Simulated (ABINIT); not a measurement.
# Beyond one shot: MgO (P6_3/mmc), part 3 of 3

Wanted: G0W0 and self-consistent gaps of MgO (P6_3/mmc), with the cost of the cycles.

ABINIT 10.8.3; LDA and many-body steps on it, plane waves. Known limits of the many-body steps: not at the basis limit; coarse k mesh.

So far. Step 10 (evGW, cycle 1): Against G0W0 in ABINIT (3×3×4 mesh, 45 bands, screening to 106.1 eV, Godby-Needs plasmon pole), the gap moves by +1.006 eV. Step 13 (evGW, cycle 2): Against the cycle before, the gap moves by +0.108 eV.

**16. evGW, cycle 3**

This step: evGW on LDA, plane waves, norm-conserving pseudopotentials.

run.abi

```
acell 3*1.0 Angstrom
rprim 
  3.486377862706 0.000000000024 0.000000000000
  -1.743188931373 3.019291796283 0.000000000000
  0.000000000000 0.000000000000 4.178041220000
ntypat 2
znucl 12 8
natom 4
typat 1 1 2 2
xred 
  0.666666666667 0.333333333333 0.750000000000
  0.333333333333 0.666666666667 0.250000000000
  0.666666666667 0.333333333333 0.250000000000
  0.333333333333 0.666666666667 0.750000000000
pp_dirpath "pseudos"
pseudos "Mg.upf, O.upf"
ecut 38
ngkpt 3 3 4
nshiftk 1
shiftk 0 0 0
kptopt 1
chksymbreak 0
istwfk *1
occopt 1
irdwfk 1
optdriver 4
nband 45
gwcalctyp 10
ecutsigx 38
symsigma 1
nkptgw 9
kptgw 
  0.0000000000 0.0000000000 0.0000000000
  0.3333333333 0.0000000000 0.0000000000
  0.3333333333 0.3333333333 0.0000000000
  0.0000000000 0.0000000000 0.2500000000
  0.3333333333 0.0000000000 0.2500000000
  0.3333333333 0.3333333333 0.2500000000
  0.0000000000 0.0000000000 0.5000000000
  0.3333333333 0.0000000000 0.5000000000
  0.3333333333 0.3333333333 0.5000000000
bdgw 
  11 32
  11 32
  11 32
  11 32
  11 32
  11 32
  11 32
  11 32
  11 32
ecuteps 3.9
irdscr 1
ppmodel 1
irdqps 1
indata_prefix "in"
outdata_prefix "out"
tmpdata_prefix "tmp"
```

The run is started by

```console
$ OMP_NUM_THREADS=1 mpirun -n 4 abinit run.abi > log
```

Numbers of over 12 decimals in the logs are rounded to 6 here.

The log of the run:

```text
.Version 10.8.3 of ABINIT. v10.8.2 released Aug 2026.

 Symmetries : space group P6_3/m m c (#194); Bravais hP (primitive hexag.)
[... echo of the input left out ...]
== DATASET  1 ==================================================================
-   mpi_nproc: 4, omp_nthreads: 1 (-1 if OMP is not activated)

--- !DatasetInfo
iteration_state: {dtset: 1, }
dimensions: {natom: 4, nkpt: 9, mband: 45, nsppol: 1, nspinor: 1, nspden: 1, mpw: 3333, }
cutoff_energies: {ecut:  38.0, pawecutdg:  -1.0, }
[...]
.  kptgw no:  3; Maximum DeltaE = (   0.007  -0.000) for band index: 20
[...]
.  kptgw no:  8; Maximum DeltaE = (   0.008   0.001) for band index: 21
.  kptgw no:  9; Maximum DeltaE = (   0.009   0.001) for band index: 22

== END DATASET(S) ==============================================================
================================================================================

 -outvars: echo values of variables after computation  --------
           etotal      0.0000000000E+00
            nband          45
             nkpt           9
          spgroup         194
 [... the other variables as echoed above ...]

 Calculation completed.
```

Run time: 41 s. Hardware: 4 MPI ranks of Arm Neoverse V1, shared host; peak memory 1.3 GiB.

Numbers from this step:

```yaml
quasiparticle_gap_on_the_mesh: 6.658 eV
gap_of_the_density_functional_on_the_mesh: 3.366 eV
k_of_the_valence_top: 0, 0, 0
k_of_the_conduction_bottom: 0, 0, 0
least_direct_quasiparticle_gap_on_the_computed_points: 6.658 eV
```

Against the cycle before, the gap moves by +0.015 eV.

**17. Screening, 3×3×4 mesh, 45 bands, screening to 106.1 eV**

This step: RPA screening on LDA, plane waves, norm-conserving pseudopotentials.

run.abi

```
acell 3*1.0 Angstrom
rprim 
  3.486377862706 0.000000000024 0.000000000000
  -1.743188931373 3.019291796283 0.000000000000
  0.000000000000 0.000000000000 4.178041220000
ntypat 2
znucl 12 8
natom 4
typat 1 1 2 2
xred 
  0.666666666667 0.333333333333 0.750000000000
  0.333333333333 0.666666666667 0.250000000000
  0.666666666667 0.333333333333 0.250000000000
  0.333333333333 0.666666666667 0.750000000000
pp_dirpath "pseudos"
pseudos "Mg.upf, O.upf"
ecut 38
ngkpt 3 3 4
nshiftk 1
shiftk 0 0 0
kptopt 1
chksymbreak 0
istwfk *1
occopt 1
irdwfk 1
optdriver 3
nband 45
ecuteps 3.9
inclvkb 2
awtr 1
symchi 1
gwcalctyp 10
mbpt_sciss 3.832 eV
nqptdm 1
qptdm 
  0 0 0
indata_prefix "in"
outdata_prefix "out"
tmpdata_prefix "tmp"
```

The log of the run:

```text
.Version 10.8.3 of ABINIT. v10.8.2 released Aug 2026.

 Symmetries : space group P6_3/m m c (#194); Bravais hP (primitive hexag.)
[... echo of the input left out ...]
== DATASET  1 ==================================================================
-   mpi_nproc: 4, omp_nthreads: 1 (-1 if OMP is not activated)

--- !DatasetInfo
iteration_state: {dtset: 1, }
dimensions: {natom: 4, nkpt: 9, mband: 45, nsppol: 1, nspinor: 1, nspden: 1, mpw: 3333, }
cutoff_energies: {ecut:  38.0, pawecutdg:  -1.0, }
[...]
[... chi0 elements left out ...]
 For q-point:  0.000010 0.000020 0.000030
  dielectric constant =   2.4324
  dielectric constant without local fields =   2.5602

  Average fulfillment of the sum rule on Im[epsilon] for q-point    1 :     30.46  [%]
[... wings left out ...]
== END DATASET(S) ==============================================================
================================================================================

 -outvars: echo values of variables after computation  --------
           etotal      0.0000000000E+00
            nband          45
             nkpt           9
          spgroup         194
 [... the other variables as echoed above ...]

 Calculation completed.
```

It took 3.9 s on 4 MPI ranks; peak memory 0.51 GiB; 15 s of CPU time.

Numbers from this step:

* ε∞ with local fields, on this mesh, along the program's q direction: 2.432
* the same without local fields: 2.560
* plasma frequency: 31.67 eV
* plane waves in the screening matrix: 109

This screening uses the functional's bands under a rigid shift, the mean opening of the cycle before.

**18. Screening, 3×3×4 mesh, 45 bands, screening to 106.1 eV**

This step: RPA screening on LDA from quasiparticle energies, plane waves, norm-conserving pseudopotentials.

Changes to run.abi since step 17:

```diff
@@ -31,7 +31,14 @@
 symchi 1
+irdqps 1
 gwcalctyp 10
-mbpt_sciss 3.832 eV
-nqptdm 1
+nqptdm 8
 qptdm 
-  0 0 0
+  0.3333333333 0.0000000000 0.0000000000
+  0.3333333333 0.3333333333 0.0000000000
+  0.0000000000 0.0000000000 0.2500000000
+  0.3333333333 0.0000000000 0.2500000000
+  0.3333333333 0.3333333333 0.2500000000
+  0.0000000000 0.0000000000 0.5000000000
+  0.3333333333 0.0000000000 0.5000000000
+  0.3333333333 0.3333333333 0.5000000000
 indata_prefix "in"
```

mrgscr.stdin

```
2
merged
q0_SCR
out_SCR
1
```

The run is started by

```console
$ OMP_NUM_THREADS=1 mpirun -n 4 abinit run.abi > log; mrgscr < mrgscr.stdin
```

The log of the run:

```text
.Version 10.8.3 of ABINIT. v10.8.2 released Aug 2026.

 Symmetries : space group P6_3/m m c (#194); Bravais hP (primitive hexag.)
[... echo of the input left out ...]
== DATASET  1 ==================================================================
-   mpi_nproc: 4, omp_nthreads: 1 (-1 if OMP is not activated)

--- !DatasetInfo
iteration_state: {dtset: 1, }
dimensions: {natom: 4, nkpt: 9, mband: 45, nsppol: 1, nspinor: 1, nspden: 1, mpw: 3333, }
cutoff_energies: {ecut:  38.0, pawecutdg:  -1.0, }
[...]
q-point number  1        q = ( 0.333333, 0.000000, 0.000000) [r.l.u.]
--------------------------------------------------------------------------------
[... chi0 elements left out ...]
  Average fulfillment of the sum rule on Im[epsilon] for q-point    2 :     42.29  [%]

--------------------------------------------------------------------------------
  q-point number  2        q = ( 0.333333, 0.333333, 0.000000) [r.l.u.]
--------------------------------------------------------------------------------
[... chi0 elements left out ...]
  Average fulfillment of the sum rule on Im[epsilon] for q-point    3 :     38.10  [%]

 [... 6 further q-points ...]
```

It took 7.3 s on 4 MPI ranks; peak memory 0.52 GiB; 29 s of CPU time.

Numbers from this step:

```
plasma frequency                    : 31.67 eV
plane waves in the screening matrix : 109
```

This screening reads the quasiparticle levels of the cycle before.

**19. evGW, cycle 4**

This step: evGW on LDA, plane waves, norm-conserving pseudopotentials.

Changes to run.abi since step 18:

```diff
@@ -25,12 +25,10 @@
 irdwfk 1
-optdriver 3
+optdriver 4
 nband 45
-ecuteps 3.9
-inclvkb 2
-awtr 1
-symchi 1
-irdqps 1
 gwcalctyp 10
-nqptdm 8
-qptdm 
+ecutsigx 38
+symsigma 1
+nkptgw 9
+kptgw 
+  0.0000000000 0.0000000000 0.0000000000
   0.3333333333 0.0000000000 0.0000000000
@@ -43,2 +41,16 @@
   0.3333333333 0.3333333333 0.5000000000
+bdgw 
+  11 32
+  11 32
+  11 32
+  11 32
+  11 32
+  11 32
+  11 32
+  11 32
+  11 32
+ecuteps 3.9
+irdscr 1
+ppmodel 1
+irdqps 1
 indata_prefix "in"
```

The run is started by

```console
$ OMP_NUM_THREADS=1 mpirun -n 4 abinit run.abi > log
```

The log of the run:

```text
.Version 10.8.3 of ABINIT. v10.8.2 released Aug 2026.

 Symmetries : space group P6_3/m m c (#194); Bravais hP (primitive hexag.)
[... echo of the input left out ...]
== DATASET  1 ==================================================================
-   mpi_nproc: 4, omp_nthreads: 1 (-1 if OMP is not activated)

--- !DatasetInfo
iteration_state: {dtset: 1, }
dimensions: {natom: 4, nkpt: 9, mband: 45, nsppol: 1, nspinor: 1, nspden: 1, mpw: 3333, }
cutoff_energies: {ecut:  38.0, pawecutdg:  -1.0, }
[...]
.  kptgw no:  3; Maximum DeltaE = (   0.001   0.000) for band index: 20
[...]
.  kptgw no:  8; Maximum DeltaE = (   0.001   0.000) for band index: 17
.  kptgw no:  9; Maximum DeltaE = (   0.001   0.000) for band index: 19

== END DATASET(S) ==============================================================
================================================================================

 -outvars: echo values of variables after computation  --------
           etotal      0.0000000000E+00
            nband          45
             nkpt           9
          spgroup         194
 [... the other variables as echoed above ...]

 Calculation completed.
```

The job ended after 41 s (4 MPI ranks; peak memory 1.3 GiB; 2.7 min of CPU time).

Numbers from this step:

```yaml
quasiparticle_gap_on_the_mesh: 6.661 eV
gap_of_the_density_functional_on_the_mesh: 3.366 eV
k_of_the_valence_top: 0, 0, 0
k_of_the_conduction_bottom: 0, 0, 0
least_direct_quasiparticle_gap_on_the_computed_points: 6.661 eV
```

Against the cycle before, the gap moves by +0.003 eV.

**20. The runs together**

Times are wall times on 4 MPI ranks of Arm Neoverse V1, shared host, good to a factor of about two. A run's time includes the screening step that it read.

```
           run   mesh  bands  screening cutoff (eV)  DFT gap (eV)  gap on the mesh (eV)  direct (eV)  ε∞ used  time
          G0W0  3×3×4     45                  106.1         3.366                 5.529        5.529     2.98  12 s
evGW0, cycle 1  3×3×4     45                  106.1         3.366                 5.939        5.939     2.98  50 s
evGW0, cycle 2  3×3×4     45                  106.1         3.366                 5.881        5.881     2.98  50 s
evGW0, cycle 3  3×3×4     45                  106.1         3.366                 5.873        5.873     2.98  50 s
 evGW, cycle 1  3×3×4     45                  106.1         3.366                 6.535        6.535     2.52  53 s
 evGW, cycle 2  3×3×4     45                  106.1         3.366                 6.643        6.643     2.44  52 s
 evGW, cycle 3  3×3×4     45                  106.1         3.366                 6.658        6.658     2.43  52 s
 evGW, cycle 4  3×3×4     45                  106.1         3.366                 6.661        6.661     2.43  52 s
```

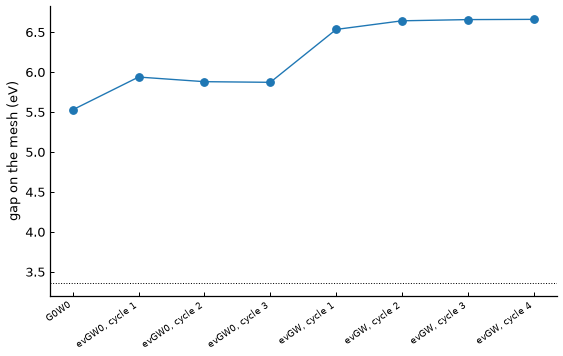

The gap through the cycles; the dotted line is the starting gap.

**21. Results**

```json
{"G0W0": "5.529 eV", "evGW0, cycle 1": "5.939 eV", "evGW0, cycle 2": "5.881 eV", "evGW0, cycle 3": "5.873 eV", "evGW, cycle 1": "6.535 eV", "evGW, cycle 2": "6.643 eV", "evGW, cycle 3": "6.658 eV", "evGW, cycle 4": "6.661 eV", "known limits": "not at the basis limit; coarse k mesh"}
```

In words: Only the bands that the input lists are updated; the others, empty or deep, keep the functional's energies or take a rigid shift. The evGW loop starts from the last levels of evGW0, so its cycles and time come on top of those. evGW0 ends at 5.87 eV, +0.34 eV from G0W0, after 3 cycles that took 2 min beside the first screening; the last moved the gap by 0.008 eV. evGW ends at 6.66 eV, +1.13 eV from G0W0, after 4 cycles that took 3.5 min beside the first screening; the last moved the gap by 0.003 eV. The first cycle of evGW0 takes the full correction, without the factor Z, so it overshoots the one-shot value. Bands and cutoff are finite, so the gap is not at the basis limit. The miss can reach some tenths of an eV and take either sign; the mesh is an error of its own. The 3×3×4 mesh is coarse for this cell, which bears on the long-range parts of exchange and screening. In the updated screening the q = 0 part is built from Kohn-Sham bands under a rigid shift, the other q from the quasiparticle levels.

[Paths, hosts, dates, memory and timing lines, banners, echoed tables and standing remarks are left out of the program output.]

[Logs are printed without paths, hosts, clocks, repeated set-up lines and the standing remarks that a program may print on its own settings, such as how far it seeks lower states.]

[Runs of the session that timed out or met a known fault of the program may be left out.]

[Hosts, paths, dates, database ids (printed as entryN), source tags and the programs' standing remarks are cut or masked in the printed files.]

[G0W0 gaps are taken among the corrected bands and points alone; a level outside them can change the order at an edge.]

[Where the unnamed code stands beside ABINIT at settings called matched, ABINIT's density can come from a denser mesh and the files from another edition; pairs whose starting gaps differed by over 0.03 eV were left out, so agreement reads better than it is.]
